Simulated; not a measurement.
**Single-point calculation, with input and output: NiBi**

- system: NiBi (Cmcm, 4 atoms in the cell)
- method: DFT PBEsol, scalar-relativistic, plane waves, PAW, no spin polarisation

The structure derives from an entry of the Crystallography Open Database. It belongs to a series of runs on one base structure; here: the database's cell and atoms. Figures and captions count atoms from 1; the log counts them from 0 in places.

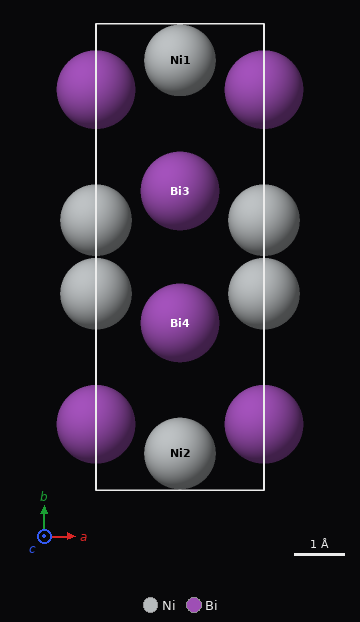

**Figure 1.** The structure (spheres-only view of the cell 2 times as large as that of the calculation, set on its symmetry axes, along the c axis; atoms are numbered from 1 in the order of the input). An atom can appear more than once, as a periodic image.

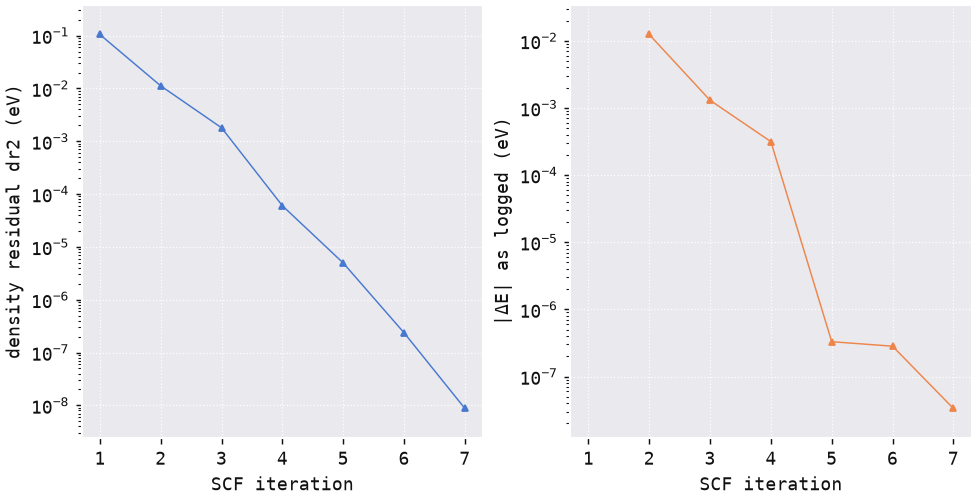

**Figure 2.** Convergence of the self-consistent field: density residual dr2 and size of the energy change against the SCF iteration. The residual falls at every step.

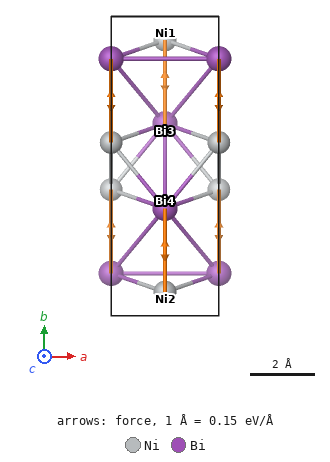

**Figure 3.** Forces on the atoms as orange arrows (ball-and-stick view of the cell 2 times as large as that of the calculation, set on its symmetry axes, along the c axis; atoms are numbered from 1 in the order of the input). The largest act on Bi3, Bi4 (0.25 eV/Å); Ni1, Ni2 (0.25 eV/Å). The geometry is not a stationary point of this energy.

These pictures come from the run below.

### Input file
```yaml
crystal:
  lattice:
    - [1.69365, -4.70395, 0.0]
    - [1.69365, 4.70395, 0.0]
    - [0.0, 0.0, 3.7587]
  atoms:
    - { symbol: Ni, position: [0.5788, 0.4212, 0.25] }
    - { symbol: Ni, position: [0.4212, 0.5788, 0.75] }
    - { symbol: Bi, position: [0.8586, 0.1414, 0.25] }
    - { symbol: Bi, position: [0.1414, 0.8586, 0.75] }
basis:
  ecutwfc: 420
kpoints:
  mp_grid: { grid: [14, 14, 12] }
hamiltonian:
  xc: pbesol
scf:
  occupations: { method: gaussian, width: 0.1 }
output:
  forces: true
  stress: true
  eigenvalues: true
  populations: true
```

Run as:
```bash
dft run input.yaml --threads 1 --pin off --max-ram 2560MiB --backend cpu --events-out ev --progress --plain --runs-dir out
```

### Output
```
Engine: dft, aarch64-unknown-linux-gnu
Pseudopotentials: kind: paw
Pseudopotential: Ni, paw, valence charge 18, recommended cutoff 420 eV (normal), Ni.paw
Pseudopotential: Bi, paw, valence charge 15, recommended cutoff 420 eV (normal), Bi.paw
Functional definition: PBEsol
  exchange = pbesol_x
  correlation = pbesol_c
Crystal: 4 atoms, lattice volume = 59.890 Å³
Basis set: ecut = 420 eV, 1183 PW (Γ), exchange–correlation on 72×72×54 points (8 copies of the dense FFT grid, shifted against one another)
Bands: 40, of which v1, the nominal top of the filled ones, is band 33 counted from 1 (32 counted from 0)
Symmetry: 8 space group operations
Space group: Cmcm (ITA 63), of the structure as read, at distance tolerance 3.9e-5 Å
k-points: 399 of 2352
Non-local potential: Ni, projectors of the file, l = 0: 3, l = 1: 2, l = 2: 3, l = 3: 1
Non-local potential: Bi, projectors of the file, l = 0: 2, l = 1: 2, l = 2: 2, l = 3: 2
PAW form: soft (Blöchl's): semilocal exchange-correlation on the pseudo side does not see the compensation charge
PAW frozen core: Ni, regenerated for the run's functional, and the local potential with it (the file was generated under x = pbe(κ = 0.804, μ = 0.2195149727645171), c = pbe(β = 0.06672455060314922))
PAW frozen core: Bi, regenerated for the run's functional, and the local potential with it (the file was generated under x = pbe(κ = 0.804, μ = 0.2195149727645171), c = pbe(β = 0.06672455060314922))
PAW one-centre angular grid: Ni, 590 points (default); XC on 64 Gauss nodes
PAW one-centre angular grid: Bi, 590 points (default); XC on 64 Gauss nodes
Initial density: superposition of atomic densities (neutral atoms: chi_scale 0, normalization atom), corrected by the library's trained network
Initial wavefunctions: pseudopotential atomic-orbital guess
Functional: x = pbesol(κ = 0.804, μ = 0.12345679012345678), c = pbesol(β = 0.046)
SCF iter   1: F=—  HF=-36092.723625 eV  |F-HF|=—  |Δ(HF+E_count)|=         —  Δρ=1.66e-2  dr2=1.05e-1  ethr=1.77e-3  ⟨swp⟩=6.8  Hψ=64270  notcnv=0  defer=62
preconditioner: auto → Kerker (q_TF=auto, 2.773 Å⁻¹)  [metal: Δε(μ)=0.007 eV  Ē_g=16.470 eV  σ=0.100 eV  W_gap=0.04  n_scr=26 (ndim 8)  ℏωp=33.9 eV  f_vac=0.000  D(μ)=1.69/eV (n_scr^D=12)]
SCF iter   2: F=—  HF=-36092.711214 eV  |F-HF|=—  |Δ(HF+E_count)|=   1.24e-2  Δρ=4.69e-3  dr2=1.12e-2  ethr=1.59e-4  ⟨swp⟩=2.1  Hψ=23116  notcnv=0  defer=586
SCF iter   3: F=—  HF=-36092.709915 eV  |F-HF|=—  |Δ(HF+E_count)|=   1.30e-3  Δρ=1.55e-3  dr2=1.80e-3  ethr=1.70e-5  ⟨swp⟩=1.1  Hψ=15263  notcnv=0  defer=586
SCF iter   4: F=—  HF=-36092.709600 eV  |F-HF|=—  |Δ(HF+E_count)|=   3.15e-4  Δρ=3.18e-4  dr2=6.02e-5  ethr=2.72e-6  ⟨swp⟩=2.4  Hψ=23907  notcnv=0  defer=586
SCF iter   5: F=—  HF=-36092.709600 eV  |F-HF|=—  |Δ(HF+E_count)|=   3.30e-7  Δρ=9.25e-5  dr2=4.96e-6  ethr=9.12e-8  ⟨swp⟩=2.3  Hψ=23893  notcnv=0  defer=586
SCF iter   6: F=—  HF=-36092.709600 eV  |F-HF|=—  |Δ(HF+E_count)|=   2.83e-7  Δρ=2.04e-5  dr2=2.37e-7  ethr=7.52e-9  ⟨swp⟩=2.2  Hψ=20546  notcnv=0  defer=586
SCF iter   7: F=-36092.709600 eV  HF=-36092.709600 eV  |F-HF|=4.51e-9  |Δ(HF+E_count)|=   3.35e-8  Δρ=4.52e-6  dr2=8.74e-9  ethr=1.52e-10  ⟨swp⟩=9.7  Hψ=78528  notcnv=0
SCF 1 converged in 7 iterations: F = -36092.709600 eV  dr2 = 8.74e-9
  greatest PAW one-centre occupation: 1.002 electrons in one spin orbital (limit 2), on the Ni atom at site 1 (counted from 0), in its partial waves of l = 1
SCF converged after 7 iterations
Free energy (F): -36092.709600 eV
Harris-Foulkes:  -36092.709600 eV  (|F-HF|=4.51e-9)
Internal energy: -36092.701397 eV  (E = F + TS)
E sigma→0 (E₀):  -36092.705499 eV
Entropy (-TS):   -0.008203 eV (-2.051 meV/atom)
Fermi energy:    20.361731 eV
--- Per-component energies (eV) ---
  E_band       = -424.964295
  E_kinetic    = 1199.704275
  E_local      = -10133.310138  (includes V_loc(G=0)·N_el)
  E_nonlocal   = 2413.762814
  E_hartree    = 4130.525975
  E_xc         = -477.642830
  E_vxc        = -518.131236  (∫ρ·V_xc dr)
  E_paw        = -24224.746254  (= ΣΔE_a)
  E_vpaw       = -1648.042861  (= ΣTr[D̂ρ^β])
  E_aug_tail   = 0.000024  (compensation charges beyond the density's cutoff)
  E_ewald      = -9001.569346
  E_core_change = 0.574082  (= ΣΔE_core)
  E_smearing   = -0.008203  (= −TS)
  E_closure    = -0.000000  (closes the sum)
  Σ components = -36092.709600   (vs F -36092.709600, Δ=0.00e0)
--- Forces (eV/Å), atoms counted from 1 ---
  atom   1  Ni     0.00000000    -0.25095497    -0.00000000
  atom   2  Ni    -0.00000000     0.25095497     0.00000000
  atom   3  Bi    -0.00000000     0.25371984    -0.00000000
  atom   4  Bi     0.00000000    -0.25371984     0.00000000
  max |Σ_I F_I| component: 5.55e-17 eV/Å
--- Stress (GPa, compression-positive) ---
       35.493750      -0.000000      -0.000000
       -0.000000      33.173358       0.000000
       -0.000000       0.000000      34.694378
  P = ⅓ Tr σ = 34.4538 GPa (344.538 kbar)
--- Band table (eV; the first three rows and the last of 399) ---
  k-point 0: bands = ["-82.7204", "-82.7006", "-43.3546", "-43.3419", "-43.2958", "-43.2818", "-43.2770", "-43.2471", "-3.0517", "-3.0316", "-2.9952", "-2.9647", "-2.8904", "-2.8798", "-2.7959", "-2.7934", "-2.7848", "-2.6331", "4.5515", "9.7535", "13.5364", "16.7598", "17.0935", "17.1595", "17.3917", "17.4157", "17.7057", "17.7098", "18.4346", "18.4993", "18.6780", "19.2834", "20.9572", "21.7874", "22.6484", "23.9674", "25.0711", "25.7440", "26.1101", "28.8428"]
  k-point 1: bands = ["-82.7201", "-82.7009", "-43.3552", "-43.3426", "-43.2954", "-43.2805", "-43.2773", "-43.2472", "-3.0581", "-3.0206", "-2.9842", "-2.9657", "-2.8972", "-2.8900", "-2.7869", "-2.7862", "-2.7840", "-2.6410", "4.6287", "9.7121", "13.6186", "16.2507", "17.0845", "17.1001", "17.2178", "17.6206", "17.6693", "17.8931", "18.3756", "18.5224", "18.6287", "19.2460", "21.3111", "21.9720", "22.7222", "23.2644", "24.9277", "26.0918", "26.1237", "29.4005"]
  k-point 2: bands = ["-82.7191", "-82.7019", "-43.3565", "-43.3447", "-43.2945", "-43.2783", "-43.2770", "-43.2477", "-3.0660", "-2.9930", "-2.9695", "-2.9592", "-2.9127", "-2.9107", "-2.7826", "-2.7718", "-2.7666", "-2.6632", "4.8590", "9.5571", "13.8603", "15.4243", "16.9877", "17.0503", "17.1165", "17.5398", "17.7483", "18.1575", "18.1664", "18.5198", "18.5449", "19.1390", "21.7756", "22.1700", "22.4638", "22.9479", "24.8476", "26.3897", "26.5023", "30.6616"]
  k-point 398: bands = ["-82.7105", "-82.7105", "-43.3571", "-43.3571", "-43.2865", "-43.2865", "-43.2565", "-43.2565", "-2.9990", "-2.9990", "-2.9137", "-2.9137", "-2.9031", "-2.9031", "-2.7761", "-2.7761", "-2.7757", "-2.7757", "7.8371", "7.8371", "11.9494", "11.9494", "17.0219", "17.0219", "17.2958", "17.2958", "17.5831", "17.5831", "18.4692", "18.4692", "19.0491", "19.0491", "23.6716", "23.6716", "24.7646", "24.7646", "26.2476", "26.2476", "28.8989", "28.8989"]
--- Löwdin populations: 4 sites ---
  site symbol       q [e]
     0     Ni     17.6690
     1     Ni     17.6690
     2     Bi     15.0926
     3     Bi     15.0926
  spilling = 0.007225 (of n_electrons = 66.000000)
```

### Results in brief

| quantity | value |
| --- | --- |
| outcome | converged |
| space group (tolerance 0.01 Å) | Cmcm (63) |
| electrons treated | 66 |
| free energy | −36092.7096 eV |
| Fermi energy | 20.362 eV |
| gap on the k-point mesh | none (metallic) |
| pressure | 34.45 GPa |
| largest force (length of the vector) | 0.254 eV/Å |
| hardware | 1 thread of Arm Neoverse V1, 24 GiB of memory available, shared host |
| wall time | 60 s |
| peak memory | 0.84 GiB |

### Notes

The run has no spin polarisation, so a magnetic state may lie lower. Spin–orbit coupling is left out, which matters for Bi. The cell is under a pressure of 34 GPa at this level, so it is not at its equilibrium volume.
